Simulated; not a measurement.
# Hf on the Al site in TaAlO₄: how the atoms around it move

Hf on the Al site in TaAlO₄, a crystal with space group C2/m: neutral, in a supercell of 96 atoms whose total spin moment was set to 1 μB. The atoms were relaxed with PBEsol.

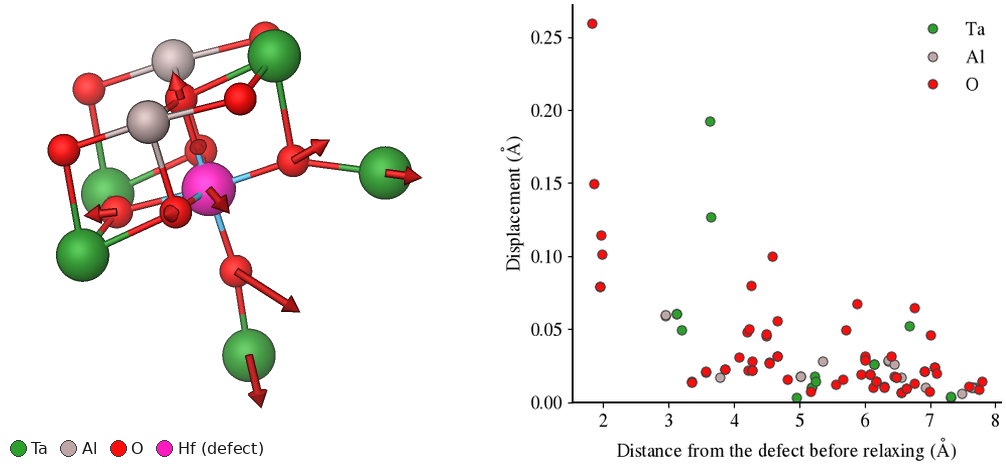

Left: the surroundings of the defect before relaxing, with arrows 6 times as long as the displacements. Right: how far each other atom moves.

The nearest neighbours of the Hf atom are six O. Their distance from it grows from 1.92 to 2.05 Å on average. Hf itself leaves the site's centre by 0.12 Å. The largest displacement of another atom is 0.26 Å; beyond 3.8 Å, half the shortest distance between a defect and its periodic image, no atom moves by more than 0.10 Å.

Cost of the run (relaxation of atoms, PBEsol, spin-polarised, HfTa16Al15O64, 96 atoms, k-mesh 1×1×1, cutoff 420 eV): 2.8 min of wall time on 4 threads of AMD EPYC 9R45 (Zen 5), shared host.
